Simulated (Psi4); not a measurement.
# HNC (hydrogen isocyanide): BHLYP/aug-cc-pVTZ

Aim: the vertical electron affinity of HNC (hydrogen isocyanide) at BHLYP/aug-cc-pVTZ, from 2 runs. 

The results are computed with Psi4 1.11.

**What was measured.**

NIST CCCBDB quotes, for the gas: dipole moment 3.05 D.

The runs below are set against these values where they give the same quantity.

## 1. Starting point

The species is HNC (3 atoms), meant as a singlet with charge 0. As SMILES, `[C-]#[NH+]`. Geometry: relaxed at PBE0-D4/def2-TZVP.

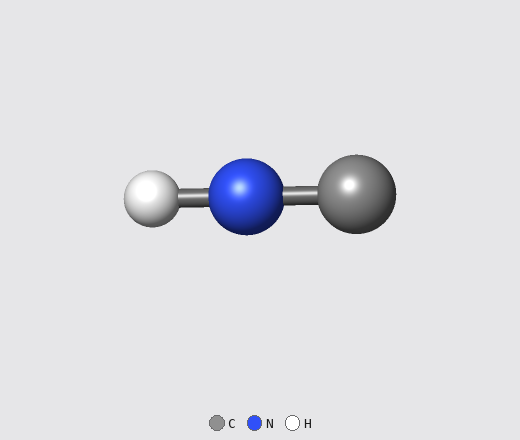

The structure, seen from a chosen angle (carbon grey, nitrogen blue, hydrogen white).

## 2. Energy and forces at BHLYP/aug-cc-pVTZ

File input.dat:

```
memory 2200 MB

molecule mol {
  0 1
  C     -0.623470     0.883520    -0.241540
  N      0.031410    -0.044070     0.012200
  H      0.592060    -0.839450     0.229340
  symmetry c1
}

set {
  basis aug-cc-pVTZ
  puream true
  e_convergence 1e-09
  d_convergence 1e-08
  scf_type pk
  dft_radial_points 99
  dft_spherical_points 590
}

e_tot, wfn = gradient("bhhlyp", return_wfn=True)
oeprop(wfn, "MAYER_INDICES", "DIPOLE", "QUADRUPOLE")
```

Command:

```sh
$ psi4 -i input.dat -o output.dat -n 1
```

output.dat:

```text
[...]
  Running in c1 symmetry.
[...]
  Nuclear repulsion =   24.287414571477516
[...]
  Multiplicity = 1
[...]
  Nalpha       = 7
  Nbeta        = 7
[...]
    Number of basis functions: 115
[...]
   @RKS iter   1:   -93.29125432725796   -6.07581e-01   4.21851e-03 ADIIS/DIIS
[...]
   @RKS iter   9:   -93.38315664738295   -2.75691e-12   1.94135e-09 DIIS
[...]
    Orbital Energies [Eh]
    ---------------------
    Doubly Occupied:
       1A    -14.846173     2A    -10.646611     3A     -1.084970
       4A     -0.760502     5A     -0.448494     6A     -0.448494
       7A     -0.396926
[...]
  @RKS Final Energy:   -93.38315664738295
   => Energetics <=
    Nuclear Repulsion Energy =             24.2874145714775160
    One-Electron Energy =                -173.3764633762050948
    Two-Electron Energy =                  62.2281961730502431
    DFT Exchange-Correlation Energy =      -6.5223040157055960
    Empirical Dispersion Energy =           0.0000000000000000
    VV10 Nonlocal Energy =                  0.0000000000000000
    Total Energy =                        -93.3831566473829469
[...]
  -Total Gradient:
     Atom            X                  Y                   Z
    ------   -----------------  -----------------  -----------------
       1       -0.014827289298     0.019679527292     0.000000000000
       2        0.009604095062    -0.012714401484    -0.000000000000
       3        0.005223373077    -0.006965358585    -0.000000000000
[...]
 Multipole Moments:
 ------------------------------------------------------------------------------------
     Multipole            Electronic (a.u.)      Nuclear  (a.u.)        Total (a.u.)
 ------------------------------------------------------------------------------------
 L = 1.  Multiply by 2.5417464519 to convert [e a0] to [Debye]
 Dipole X            :         -0.1215020            0.8312849            0.7097829
 Dipole Y            :          0.1615255           -1.1052905           -0.9437650
 Dipole Z            :          0.0000000            0.0000000            0.0000000
 Magnitude           :                                                    1.1808828
 L = 2.  Multiply by 1.3450342976 to convert [e a0^2] to [Debye ang]
 Quadrupole XX       :        -16.9717939            8.5188748           -8.4529190
 Quadrupole XY       :         10.5806469          -11.3187695           -0.7381225
[...]
```

Run time: 18 s. Hardware: 1 thread of Intel Xeon Platinum 8488C (Sapphire Rapids), shared host; peak memory 0.76 GiB.

## 3. The doublet anion: a single-point energy at UBHLYP/aug-cc-pVTZ

File chn.inp:

```
memory 2200 MB

molecule m {
  -1 2
  C     -0.623470     0.883520    -0.241540
  N      0.031410    -0.044070     0.012200
  H      0.592060    -0.839450     0.229340
  symmetry c1
  no_reorient
  no_com
}

set {
  basis aug-cc-pVTZ
  reference uks
  puream true
  e_convergence 1e-09
  d_convergence 1e-08
  scf_type pk
  dft_radial_points 99
  dft_spherical_points 590
  maxiter 100
}

E = energy("bhhlyp")
```

Command:

```sh
$ psi4 -i chn.inp -o chn.out -n 1
```

chn.out:

```text
[...]
  Running in c1 symmetry.
[...]
  Nuclear repulsion =   24.287414571477516
[...]
  Multiplicity = 2
[...]
  Nalpha       = 8
  Nbeta        = 7
[...]
    Number of basis functions: 115
[...]
   @UKS iter   1:   -92.99895693412097   -3.15284e-01   6.42824e-03 ADIIS/DIIS
[...]
   @UKS iter  15:   -93.36570749816528   -1.13971e-11   4.97351e-09 DIIS
[...]
   @S^2 Observed:                7.500599223E-01
[...]
    Orbital Energies [Eh]
    ---------------------
    Alpha Occupied:
       1A    -14.709616     2A    -10.510487     3A     -0.947753
       4A     -0.617097     5A     -0.311849     6A     -0.311849
       7A     -0.271785     8A      0.043971
    Alpha Virtual:
       9A      0.151561    10A      0.151561    11A      0.153144
      12A      0.188963    13A      0.193653    14A      0.193653
      15A      0.205097    16A      0.236638    17A      0.236638
      18A      0.315696    19A      0.366705    20A      0.368757
      21A      0.368757    22A      0.395262    23A      0.395262
      24A      0.445558    25A      0.480679    26A      0.486303
[...]
  @UKS Final Energy:   -93.36570749816528
   => Energetics <=
    Nuclear Repulsion Energy =             24.2874145714775160
    One-Electron Energy =                -175.2686671394127416
    Two-Electron Energy =                  64.1784156234213867
    DFT Exchange-Correlation Energy =      -6.5628705536514325
    Empirical Dispersion Energy =           0.0000000000000000
    VV10 Nonlocal Energy =                  0.0000000000000000
    Total Energy =                        -93.3657074981652784
  UHF NO Occupations:
  HONO-2 :    6  A 1.9999936
  HONO-1 :    7  A 1.9999861
[...]
 Multipole Moments:
 ------------------------------------------------------------------------------------
     Multipole            Electronic (a.u.)      Nuclear  (a.u.)        Total (a.u.)
 ------------------------------------------------------------------------------------
 L = 1.  Multiply by 2.5417464519 to convert [e a0] to [Debye]
 Dipole X            :          3.8701153           -5.5348000           -1.6646847
 Dipole Y            :         -5.4865542            7.8483727            2.3618185
 Dipole Z            :          1.4991734           -2.1438943           -0.6447209
 Magnitude           :                                                    2.9605788
[...]
```

Run time: 20 s. Hardware: 1 thread of Intel Xeon Platinum 8488C (Sapphire Rapids), shared host; peak memory 0.76 GiB.

## 4. Outcome

At BHLYP/aug-cc-pVTZ:

| quantity | value |
| --- | --- |
| singlet HNC: total energy | -93.38316 Eh |
| singlet HNC: dipole moment | 3.00 D |
| singlet HNC: HOMO energy | -10.80 eV |
| singlet HNC: LUMO energy | 0.00 eV |
| singlet HNC: HOMO–LUMO gap | 10.80 eV |
| singlet HNC: largest force on an atom | 1.267 eV/Å |
| doublet anion: total energy | -93.36571 Eh |
| doublet anion: HOMO energy (highest over α and β) | 1.20 eV |
| doublet anion: LUMO energy (lowest over α and β) | 3.23 eV |
| doublet anion: ⟨S²⟩ | 0.750 |
| vertical electron affinity (to the doublet anion) | -0.475 eV |

**Reading.** The anion lies 0.47 eV (10.9 kcal/mol) above the neutral: the electron isn't bound at this level, and such a value depends on the basis. The largest force (singlet HNC) is 1.27 eV/Å: the shape isn't a stationary point for this species at this level. At BHLYP/aug-cc-pVTZ: The measured dipole moment is 3.05 D (NIST CCCBDB); the computed value is 0.05 D (1.6 %) too low. The HOMO (doublet anion) lies at positive energy, 1.20 eV, from the functional's self-interaction, a short basis or an electron that isn't bound; only total energies against the neutral tell.
